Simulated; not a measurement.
**Nudged elastic band, with input and output: Rb3Sc4S8 (part 1 of 2)**

Rb3Sc4S8 (defect cell, 15 atoms in the cell), computed with DFT with PBE, PAW plane waves, no spin polarisation.

The structure derives from an entry of the Crystallography Open Database.

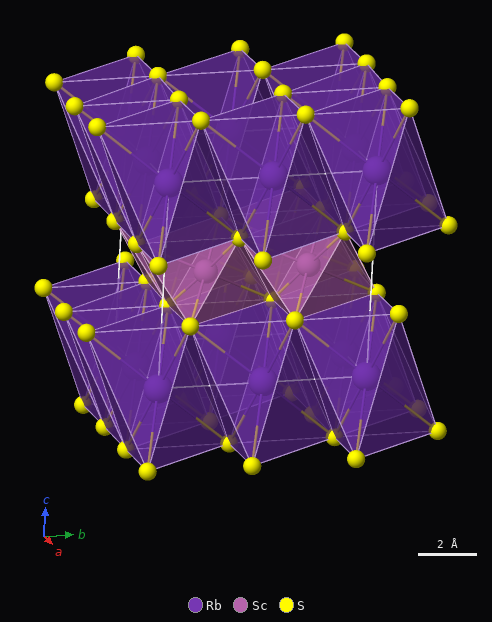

Figure 1. The input geometry (polyhedral view of the reduced cell, seen slightly off an axis; polyhedra are completed across the faces of the cell).

### Key numbers

| quantity | value |
| --- | --- |
| outcome | converged |
| barrier, forward | 0.637 eV |
| barrier, backward | 0.637 eV |
| electrons treated | 119 |
| hardware | 4 threads of Intel Xeon (Sapphire Rapids), 64 GiB of memory available, shared host |
| wall time | 98 s (CPU time 5.1 min) |
| peak memory | 1.6 GiB |

### Notes

The cell holds an odd number of electrons but the run has no spin polarisation, so it comes out as a metal. The order of the saddle point was not checked.

### Input
```yaml
crystal:
  lattice:
    - [3.88768336, 6.73366511, -1.17e-06]
    - [-3.88768336, 6.73366511, -1.17e-06]
    - [0.0, -2.2445537, 7.66594139]
  atoms:
    - { symbol: Rb, position: [-0.0016134, 0.00047272, -0.0001217] }
    - { symbol: Sc, position: [0.24824573, 0.25388294, 0.50220812] }
    - { symbol: S, position: [0.11701263, 0.11265122, 0.68469089] }
    - { symbol: S, position: [0.38396084, 0.38840118, 0.31295933] }
    - { symbol: Rb, position: [0.00537928, 0.49575711, 0.00266885] }
    - { symbol: Sc, position: [0.25625886, 0.74433881, 0.49819191] }
    - { symbol: S, position: [0.11942007, 0.61807147, 0.684338] }
    - { symbol: S, position: [0.38380995, 0.88850337, 0.31458342] }
    - { symbol: Rb, position: [0.49470605, 0.0006118, 7.965e-05] }
    - { symbol: Sc, position: [0.74928412, 0.25462935, 0.50021817] }
    - { symbol: S, position: [0.61551539, 0.11338893, 0.6872964] }
    - { symbol: S, position: [0.88887212, 0.38256979, 0.31867437] }
    - { symbol: Sc, position: [0.75399984, 0.74266333, 0.50084315] }
    - { symbol: S, position: [0.61579036, 0.61162805, 0.68351304] }
    - { symbol: S, position: [0.88821572, 0.88479509, 0.31996746] }
kpoints:
  mp_grid: { grid: [2, 2, 2] }
magnetization:
  spin_polarized: false
scf:
  occupations: { method: cold, width: 0.15 }
hamiltonian:
  pseudopotentials: { kind: paw }
  xc: pbe
basis:
  ecutwfc: 420
neb:
  images: 3
  relax_end_points: true
  climbing: true
  f_tol: 0.05
  max_iterations: 40
  order_check: false
  final_atoms:
    - { symbol: Rb, position: [0.49354712, -0.50003983, 0.0014701] }
    - { symbol: Sc, position: [0.24824573, 0.25388294, 0.50220812] }
    - { symbol: S, position: [0.11701263, 0.11265122, 0.68469089] }
    - { symbol: S, position: [0.38396084, 0.38840118, 0.31295933] }
    - { symbol: Rb, position: [0.00537928, 0.49575711, 0.00266885] }
    - { symbol: Sc, position: [0.25625886, 0.74433881, 0.49819191] }
    - { symbol: S, position: [0.11942007, 0.61807147, 0.684338] }
    - { symbol: S, position: [0.38380995, 0.88850337, 0.31458342] }
    - { symbol: Rb, position: [0.49470605, 0.0006118, 7.965e-05] }
    - { symbol: Sc, position: [0.74928412, 0.25462935, 0.50021817] }
    - { symbol: S, position: [0.61551539, 0.11338893, 0.6872964] }
    - { symbol: S, position: [0.88887212, 0.38256979, 0.31867437] }
    - { symbol: Sc, position: [0.75399984, 0.74266333, 0.50084315] }
    - { symbol: S, position: [0.61579036, 0.61162805, 0.68351304] }
    - { symbol: S, position: [0.88821572, 0.88479509, 0.31996746] }
```

Launch command:
```bash
dft run input.yaml --threads 4 --pin off --max-ram 8192MiB --backend cpu --events-out ev --progress --plain --runs-dir out
```

### The program's output
```
Warning: neb: disabling space-group detection — the band's intermediate images generally break the endpoint symmetry, so no spatial operation reduces the k-mesh or symmetrises the density, except that a semilocal band can use its path's symmetry ahead of convergence; time reversal is kept, so that k and −k are solved as one point where they differ and the mesh holds both, and exact exchange and, on two spinor components, a DFT+U term hold to it where the run has them: on two components no moment then forms, and a state that bears one, which a typed moment (crystal.atoms[].spin; refused beside efield: under a hybrid functional) reaches, can lie lower, under hf by electronvolts; crystal.symmetry.detect: false (a key that needs symmetry detection or time reversal refuses this as the deck is read) with time_reversal: false beside it drops time reversal too
Engine: dft, x86_64-unknown-linux-gnu
Pseudopotentials: kind: paw
Pseudopotential: Rb, paw, valence charge 9, recommended cutoff 420 eV (normal), Rb.paw
Pseudopotential: Sc, paw, valence charge 11, recommended cutoff 420 eV (normal), Sc.paw
Pseudopotential: S, paw, valence charge 6, recommended cutoff 420 eV (normal), S.paw
Functional definition: PBE
  parameter kappa = 0.804
  parameter beta = 0.06672455060314922
  exchange = pbe_x(kappa = kappa, mu = beta*pi^2/3)
  correlation = pbe_c(beta = beta)
parallel-image band execution: 2 concurrent image workers
NEB image 0
Crystal: 15 atoms, lattice volume = 401.363 Å³
Basis set: ecut = 420 eV, 7819 PW (Γ), exchange–correlation on 108×108×108 points (8 copies of the dense FFT grid, shifted against one another)
Bands: 75, of which v1, the nominal top of the filled ones, is band 60 counted from 1 (59 counted from 0)
Symmetry: 1 space group operations
k-points: 8
Non-local potential: Rb, projectors of the file, l = 0: 3, l = 1: 2, l = 2: 2
Non-local potential: Sc, projectors of the file, l = 0: 3, l = 1: 2, l = 2: 3, l = 3: 1
Non-local potential: S, projectors of the file, l = 0: 2, l = 1: 2, l = 2: 2
PAW form: soft (Blöchl's): semilocal exchange-correlation on the pseudo side does not see the compensation charge
PAW one-centre angular grid: Rb, 110 points (default); XC on 64 Gauss nodes
PAW one-centre angular grid: Sc, 590 points (default); XC on 64 Gauss nodes
PAW one-centre angular grid: S, 110 points (default); XC on 64 Gauss nodes
Initial density: superposition of atomic densities (neutral atoms: chi_scale 0, normalization atom), corrected by the library's trained network
Initial wavefunctions: pseudopotential atomic-orbital guess
Functional: x = pbe(κ = 0.804, μ = 0.2195149727645171), c = pbe(β = 0.06672455060314922)
SCF iter   1: F=—  HF=-25586.718050 eV  |F-HF|=—  |Δ(HF+E_count)|=         —  Δρ=3.03e-3  dr2=5.57e-2  ethr=1.77e-3  ⟨swp⟩=6.4  Hψ=2438  notcnv=0
preconditioner: auto → LDOS  [insulator: Δε(μ)=0.228 eV  Ē_g=8.410 eV  σ=0.150 eV  W_gap=0.67  n_scr=74 (ndim 8)  ℏωp=16.7 eV  f_vac=0.078  D(μ)=4.37/eV (n_scr^D=18)  ε∞_Penn≈4.9  β→1.0]
SCF iter   2: F=—  HF=-25586.748231 eV  |F-HF|=—  |Δ(HF+E_count)|=   3.02e-2  S|Δr|=    0.00e0  Δρ=4.83e-3  dr2=2.05e-1  ethr=4.68e-5  ⟨swp⟩=2.1  Hψ=1212  notcnv=0  defer=83
SCF iter   3: F=—  HF=-25586.707163 eV  |F-HF|=—  |Δ(HF+E_count)|=   4.11e-2  S|Δr|=    0.00e0  Δρ=1.34e-3  dr2=1.88e-2  ethr=4.68e-5  ⟨swp⟩=2.0  Hψ=1030  notcnv=0  defer=83
SCF iter   4: F=—  HF=-25586.703863 eV  |F-HF|=—  |Δ(HF+E_count)|=   3.30e-3  S|Δr|=    0.00e0  Δρ=4.42e-4  dr2=2.15e-3  ethr=1.58e-5  ⟨swp⟩=2.0  Hψ=703  notcnv=0  defer=83
SCF iter   5: F=—  HF=-25586.703475 eV  |F-HF|=—  |Δ(HF+E_count)|=   3.88e-4  S|Δr|=    0.00e0  Δρ=1.23e-4  dr2=1.50e-4  ethr=1.81e-6  ⟨swp⟩=2.0  Hψ=687  notcnv=0  defer=83
SCF iter   6: F=—  HF=-25586.703469 eV  |F-HF|=—  |Δ(HF+E_count)|=   5.56e-6  S|Δr|=    0.00e0  Δρ=6.48e-5  dr2=4.29e-5  ethr=1.26e-7  ⟨swp⟩=2.0  Hψ=686  notcnv=0  defer=83
SCF iter   7: F=—  HF=-25586.703652 eV  |F-HF|=—  |Δ(HF+E_count)|=   1.83e-4  S|Δr|=    0.00e0  Δρ=4.49e-5  dr2=2.29e-5  ethr=3.61e-8  ⟨swp⟩=2.0  Hψ=788  notcnv=0
SCF iter   8: F=—  HF=-25586.703648 eV  |F-HF|=—  |Δ(HF+E_count)|=   4.42e-6  S|Δr|=    0.00e0  Δρ=1.80e-5  dr2=2.79e-6  ethr=1.92e-8  ⟨swp⟩=2.0  Hψ=701  notcnv=0
SCF iter   9: F=—  HF=-25586.703648 eV  |F-HF|=—  |Δ(HF+E_count)|=   4.84e-8  S|Δr|=    0.00e0  Δρ=8.50e-6  dr2=5.89e-7  ethr=2.34e-9  ⟨swp⟩=2.0  Hψ=701  notcnv=0
SCF iter  10: F=—  HF=-25586.703648 eV  |F-HF|=—  |Δ(HF+E_count)|=   9.58e-9  S|Δr|=    0.00e0  Δρ=3.60e-6  dr2=1.29e-7  ethr=4.95e-10  ⟨swp⟩=2.0  Hψ=703  notcnv=0
SCF iter  11: F=-25586.703648 eV  HF=-25586.703648 eV  |F-HF|=3.59e-8  |Δ(HF+E_count)|=   1.16e-8  S|Δr|=    0.00e0  Δρ=2.25e-6  dr2=4.79e-8  ethr=8.40e-11  ⟨swp⟩=4.0  Hψ=1818  notcnv=0
SCF 1 converged in 11 iterations: F = -25586.703648 eV  dr2 = 4.79e-8
  greatest PAW one-centre occupation: 0.998 electrons in one spin orbital (limit 2), on the Sc atom at site 5 (counted from 0), in its partial waves of l = 0
NSCF: frozen V_eff on 8 k-points
NEB image 4
SCF iter   1: F=—  HF=-25586.676620 eV  |F-HF|=—  |Δ(HF+E_count)|=         —  Δρ=3.01e-3  dr2=5.26e-2  ethr=1.77e-3  ⟨swp⟩=6.2  Hψ=2401  notcnv=0
preconditioner: auto → LDOS  [insulator: Δε(μ)=0.243 eV  Ē_g=8.412 eV  σ=0.150 eV  W_gap=0.78  n_scr=74 (ndim 8)  ℏωp=16.7 eV  f_vac=0.078  D(μ)=5.65/eV (n_scr^D=20)  ε∞_Penn≈4.9  β→1.0]
SCF iter   2: F=—  HF=-25586.699395 eV  |F-HF|=—  |Δ(HF+E_count)|=   2.28e-2  S|Δr|=    0.00e0  Δρ=4.44e-3  dr2=1.68e-1  ethr=4.42e-5  ⟨swp⟩=2.1  Hψ=1211  notcnv=0  defer=83
SCF iter   3: F=—  HF=-25586.665230 eV  |F-HF|=—  |Δ(HF+E_count)|=   3.42e-2  S|Δr|=    0.00e0  Δρ=1.14e-3  dr2=1.20e-2  ethr=4.42e-5  ⟨swp⟩=2.0  Hψ=1030  notcnv=0  defer=83
SCF iter   4: F=—  HF=-25586.662982 eV  |F-HF|=—  |Δ(HF+E_count)|=   2.25e-3  S|Δr|=    0.00e0  Δρ=2.93e-4  dr2=8.89e-4  ethr=1.01e-5  ⟨swp⟩=2.0  Hψ=703  notcnv=0  defer=83
SCF iter   5: F=—  HF=-25586.662854 eV  |F-HF|=—  |Δ(HF+E_count)|=   1.29e-4  S|Δr|=    0.00e0  Δρ=1.25e-4  dr2=1.82e-4  ethr=7.47e-7  ⟨swp⟩=2.0  Hψ=934  notcnv=0  defer=83
SCF iter   6: F=—  HF=-25586.662831 eV  |F-HF|=—  |Δ(HF+E_count)|=   2.28e-5  S|Δr|=    0.00e0  Δρ=6.89e-5  dr2=5.05e-5  ethr=1.53e-7  ⟨swp⟩=2.0  Hψ=698  notcnv=0  defer=83
SCF iter   7: F=—  HF=-25586.663010 eV  |F-HF|=—  |Δ(HF+E_count)|=   1.80e-4  S|Δr|=    0.00e0  Δρ=3.68e-5  dr2=1.41e-5  ethr=4.24e-8  ⟨swp⟩=2.0  Hψ=753  notcnv=0
SCF iter   8: F=—  HF=-25586.663008 eV  |F-HF|=—  |Δ(HF+E_count)|=   2.19e-6  S|Δr|=    0.00e0  Δρ=2.07e-5  dr2=4.40e-6  ethr=1.18e-8  ⟨swp⟩=2.0  Hψ=700  notcnv=0
SCF iter   9: F=—  HF=-25586.663008 eV  |F-HF|=—  |Δ(HF+E_count)|=   4.36e-7  S|Δr|=    0.00e0  Δρ=1.07e-5  dr2=9.35e-7  ethr=3.70e-9  ⟨swp⟩=2.0  Hψ=702  notcnv=0
SCF iter  10: F=—  HF=-25586.663008 eV  |F-HF|=—  |Δ(HF+E_count)|=   7.38e-8  S|Δr|=    0.00e0  Δρ=3.91e-6  dr2=1.33e-7  ethr=7.85e-10  ⟨swp⟩=2.0  Hψ=696  notcnv=0
SCF iter  11: F=-25586.663008 eV  HF=-25586.663008 eV  |F-HF|=6.69e-8  |Δ(HF+E_count)|=   1.15e-8  S|Δr|=    0.00e0  Δρ=2.90e-6  dr2=8.31e-8  ethr=8.40e-11  ⟨swp⟩=4.0  Hψ=1806  notcnv=0
SCF 2 converged in 11 iterations: F = -25586.663008 eV  dr2 = 8.31e-8
[... from here on the iterations of each SCF are left out, up to the last one ...]
NSCF: frozen V_eff on 8 k-points
NEB end point (image 0): max|allowed force component| = 4.646e-1 eV/Å (the criterion of neb.relax_end_points is 1.000e-2)
NEB end point (image 4): max|allowed force component| = 5.051e-1 eV/Å (the criterion of neb.relax_end_points is 1.000e-2)
NEB image 0, for its relaxation
Initial density: handed on by an earlier stage of this run
Initial wavefunctions: those handed on with the density
preconditioner: auto → LDOS  [insulator: Δε(μ)=0.210 eV  Ē_g=8.456 eV  σ=0.150 eV  W_gap=0.70  n_scr=74 (ndim 8)  ℏωp=16.7 eV  f_vac=0.077  D(μ)=4.89/eV (n_scr^D=20)  ε∞_Penn≈4.9  β→1.0]
SCF 3 converged in 3 iterations: F = -25586.703648 eV  dr2 = 2.34e-8
NEB image 0, for its relaxation
preconditioner: auto → LDOS  [insulator: Δε(μ)=0.118 eV  Ē_g=8.548 eV  σ=0.150 eV  W_gap=0.52  n_scr=74 (ndim 8)  ℏωp=16.7 eV  f_vac=0.085  D(μ)=9.37/eV (n_scr^D=66)  ε∞_Penn≈4.8  β→1.0]
SCF 4 converged in 13 iterations: F = -25586.732856 eV  dr2 = 4.95e-8
NEB image 0, for its relaxation
preconditioner: auto → LDOS  [insulator: Δε(μ)=0.189 eV  Ē_g=8.564 eV  σ=0.150 eV  W_gap=0.71  n_scr=74 (ndim 8)  ℏωp=16.7 eV  f_vac=0.081  D(μ)=6.67/eV (n_scr^D=34)  ε∞_Penn≈4.8  β→1.0]
SCF 5 converged in 11 iterations: F = -25586.785360 eV  dr2 = 4.71e-8
NEB image 0, for its relaxation
preconditioner: auto → LDOS  [insulator: Δε(μ)=0.191 eV  Ē_g=8.535 eV  σ=0.150 eV  W_gap=0.74  n_scr=74 (ndim 8)  ℏωp=16.7 eV  f_vac=0.081  D(μ)=6.98/eV (n_scr^D=38)  ε∞_Penn≈4.8  β→1.0]
SCF 6 converged in 7 iterations: F = -25586.785588 eV  dr2 = 3.71e-8
NEB image 0
preconditioner: auto → LDOS  [insulator: Δε(μ)=0.191 eV  Ē_g=8.536 eV  σ=0.150 eV  W_gap=0.74  n_scr=74 (ndim 8)  ℏωp=16.7 eV  f_vac=0.081  D(μ)=6.98/eV (n_scr^D=38)  ε∞_Penn≈4.8  β→1.0]
SCF 7 converged in 3 iterations: F = -25586.785588 eV  dr2 = 1.69e-8
NSCF: frozen V_eff on 8 k-points
NEB end point (image 0): relaxed in 34 SCF iterations, 0.081940 eV lower, largest move of an atom 0.071 Å; not tested for a saddle point
NEB image 4, for its relaxation
preconditioner: auto → LDOS  [insulator: Δε(μ)=0.208 eV  Ē_g=8.457 eV  σ=0.150 eV  W_gap=0.73  n_scr=74 (ndim 8)  ℏωp=16.7 eV  f_vac=0.077  D(μ)=6.12/eV (n_scr^D=26)  ε∞_Penn≈4.9  β→1.0]
SCF 8 converged in 3 iterations: F = -25586.663008 eV  dr2 = 1.67e-8
NEB image 4, for its relaxation
preconditioner: auto → LDOS  [metal: Δε(μ)=0.077 eV  Ē_g=8.541 eV  σ=0.150 eV  W_gap=0.32  n_scr=74 (ndim 8)  ℏωp=16.7 eV  f_vac=0.084  D(μ)=8.14/eV (n_scr^D=48)  β→1.0]
SCF 9 converged in 12 iterations: F = -25586.700408 eV  dr2 = 9.73e-8
NEB image 4, for its relaxation
preconditioner: auto → LDOS  [insulator: Δε(μ)=0.189 eV  Ē_g=8.569 eV  σ=0.150 eV  W_gap=0.73  n_scr=74 (ndim 8)  ℏωp=16.7 eV  f_vac=0.081  D(μ)=7.03/eV (n_scr^D=38)  ε∞_Penn≈4.8  β→1.0]
SCF 10 converged in 11 iterations: F = -25586.785337 eV  dr2 = 6.29e-8
NEB image 4, for its relaxation
preconditioner: auto → LDOS  [insulator: Δε(μ)=0.191 eV  Ē_g=8.538 eV  σ=0.150 eV  W_gap=0.74  n_scr=74 (ndim 8)  ℏωp=16.7 eV  f_vac=0.081  D(μ)=6.98/eV (n_scr^D=38)  ε∞_Penn≈4.8  β→1.0]
SCF 11 converged in 7 iterations: F = -25586.785589 eV  dr2 = 6.24e-8
NEB image 4
SCF 12 converged in 3 iterations: F = -25586.785589 eV  dr2 = 1.35e-8
NSCF: frozen V_eff on 8 k-points
NEB end point (image 4): relaxed in 33 SCF iterations, 0.122582 eV lower, largest move of an atom 0.073 Å; not tested for a saddle point
NEB image 1
preconditioner: auto → LDOS  [insulator: Δε(μ)=0.179 eV  Ē_g=8.501 eV  σ=0.150 eV  W_gap=0.64  n_scr=74 (ndim 8)  ℏωp=16.7 eV  f_vac=0.085  D(μ)=6.52/eV (n_scr^D=34)  ε∞_Penn≈4.9  β→1.0]
SCF 13 converged in 10 iterations: F = -25586.254739 eV  dr2 = 3.15e-8
NEB image 2
preconditioner: auto → LDOS  [metal: Δε(μ)=0.061 eV  Ē_g=8.509 eV  σ=0.150 eV  W_gap=0.30  n_scr=74 (ndim 8)  ℏωp=16.7 eV  f_vac=0.091  D(μ)=7.16/eV (n_scr^D=38)  β→1.0]
SCF 14 converged in 11 iterations: F = -25585.597386 eV  dr2 = 1.88e-8
NEB image 3
SCF 15 converged in 10 iterations: F = -25586.253990 eV  dr2 = 3.04e-8
NEB iter   1: max|band force component| = 1.622e0 eV/Å  barrier→ = 1.1882 eV  barrier← = 1.1882 eV  Δτ_max = 0.2000 Å  (59 SCF iters)
NEB image 1
preconditioner: auto → LDOS  [metal: Δε(μ)=0.089 eV  Ē_g=8.556 eV  σ=0.150 eV  W_gap=0.38  n_scr=74 (ndim 8)  ℏωp=16.7 eV  f_vac=0.083  D(μ)=8.62/eV (n_scr^D=54)  β→1.0]
SCF 16 converged in 12 iterations: F = -25586.432556 eV  dr2 = 2.31e-8
NEB image 2
preconditioner: auto → LDOS  [metal: Δε(μ)=0.041 eV  Ē_g=8.582 eV  σ=0.150 eV  W_gap=0.18  n_scr=74 (ndim 8)  ℏωp=16.7 eV  f_vac=0.089  D(μ)=8.09/eV (n_scr^D=48)  β→1.0]
SCF 17 converged in 10 iterations: F = -25586.053681 eV  dr2 = 5.75e-8
NEB image 3
SCF 18 converged in 12 iterations: F = -25586.431745 eV  dr2 = 2.37e-8
NEB iter   2: max|band force component| = 3.234e-1 eV/Å  barrier→ = 0.7319 eV  barrier← = 0.7319 eV  CI = image 2  Δτ_max = 0.1531 Å  (34 SCF iters)
[... from here on the SCF iterations and repeated set-up lines of each step are left out, up to the last step ...]
NEB image 1
SCF 19 converged in 11 iterations: F = -25586.484367 eV  dr2 = 2.52e-8
NEB image 2
SCF 20 converged in 11 iterations: F = -25586.127871 eV  dr2 = 2.39e-8
NEB image 3
SCF 21 converged in 11 iterations: F = -25586.483821 eV  dr2 = 2.63e-8
NEB iter   3: max|band force component| = 1.340e-1 eV/Å  barrier→ = 0.6577 eV  barrier← = 0.6577 eV  CI = image 2  Δτ_max = 0.0536 Å  (33 SCF iters)
NEB image 1
SCF 22 converged in 10 iterations: F = -25586.502017 eV  dr2 = 5.56e-8
NEB image 2
SCF 23 converged in 10 iterations: F = -25586.147519 eV  dr2 = 3.17e-8
NEB image 3
SCF 24 converged in 10 iterations: F = -25586.501542 eV  dr2 = 5.74e-8
NEB iter   4: max|band force component| = 3.029e-2 eV/Å  barrier→ = 0.6381 eV  barrier← = 0.6381 eV  CI = image 2  Δτ_max = 0.0248 Å  (30 SCF iters)
NEB image 2
iter 1 solved again at ethr=1.97e-6 eV; its pass at ethr=3.10e-3 eV (dr2=2.34e-3 eV) is discarded
SCF iter   1: F=—  HF=-25586.149667 eV  |F-HF|=—  |Δ(HF+E_count)|=         —  Δρ=5.40e-4  dr2=2.42e-3  ethr=1.97e-6  ⟨swp⟩=2.5  Hψ=2555  notcnv=0
preconditioner: auto → LDOS  [metal: Δε(μ)=0.067 eV  Ē_g=8.550 eV  σ=0.150 eV  W_gap=0.32  n_scr=74 (ndim 8)  ℏωp=16.7 eV  f_vac=0.083  D(μ)=7.17/eV (n_scr^D=38)  β→1.0]
SCF iter   2: F=—  HF=-25586.149370 eV  |F-HF|=—  |Δ(HF+E_count)|=   2.97e-4  S|Δr|=    0.00e0  Δρ=4.54e-4  dr2=1.42e-3  ethr=1.97e-6  ⟨swp⟩=3.0  Hψ=957  notcnv=0
SCF iter   3: F=—  HF=-25586.148922 eV  |F-HF|=—  |Δ(HF+E_count)|=   4.48e-4  S|Δr|=    0.00e0  Δρ=1.07e-4  dr2=1.66e-4  ethr=1.19e-6  ⟨swp⟩=2.0  Hψ=940  notcnv=0
SCF iter   4: F=—  HF=-25586.148915 eV  |F-HF|=—  |Δ(HF+E_count)|=   6.35e-6  S|Δr|=    0.00e0  Δρ=8.62e-5  dr2=8.02e-5  ethr=1.39e-7  ⟨swp⟩=2.0  Hψ=993  notcnv=0
SCF iter   5: F=—  HF=-25586.148907 eV  |F-HF|=—  |Δ(HF+E_count)|=   8.16e-6  S|Δr|=    0.00e0  Δρ=3.91e-5  dr2=1.95e-5  ethr=6.74e-8  ⟨swp⟩=2.0  Hψ=673  notcnv=0
SCF iter   6: F=—  HF=-25586.148905 eV  |F-HF|=—  |Δ(HF+E_count)|=   2.65e-6  S|Δr|=    0.00e0  Δρ=2.92e-5  dr2=8.62e-6  ethr=1.64e-8  ⟨swp⟩=2.0  Hψ=784  notcnv=0
SCF iter   7: F=—  HF=-25586.148903 eV  |F-HF|=—  |Δ(HF+E_count)|=   1.90e-6  S|Δr|=    0.00e0  Δρ=6.38e-6  dr2=3.16e-7  ethr=7.24e-9  ⟨swp⟩=2.0  Hψ=775  notcnv=0
SCF iter   8: F=-25586.148903 eV  HF=-25586.148903 eV  |F-HF|=4.60e-8  |Δ(HF+E_count)|=   1.78e-9  S|Δr|=    0.00e0  Δρ=3.31e-6  dr2=8.83e-8  ethr=8.40e-11  ⟨swp⟩=4.0  Hψ=1905  notcnv=0
SCF 25 converged in 8 iterations: F = -25586.148903 eV  dr2 = 8.83e-8
NEB image 1
NSCF: frozen V_eff on 8 k-points
NEB image 3
NSCF: frozen V_eff on 8 k-points
NEB image 2
NSCF: frozen V_eff on 8 k-points
the search or the solves at the SCF's close seem to have found levels that the self-consistency loop had missed (the run counts 1). By its estimate they hold under 1e-12 electrons; where the run keeps them, the occupations were computed again with them
NEB iter   5: max|band force component| = 3.461e-2 eV/Å  barrier→ = 0.6367 eV  barrier← = 0.6367 eV  CI = image 2  Δτ_max = 0.0000 Å  (8 SCF iters)
```
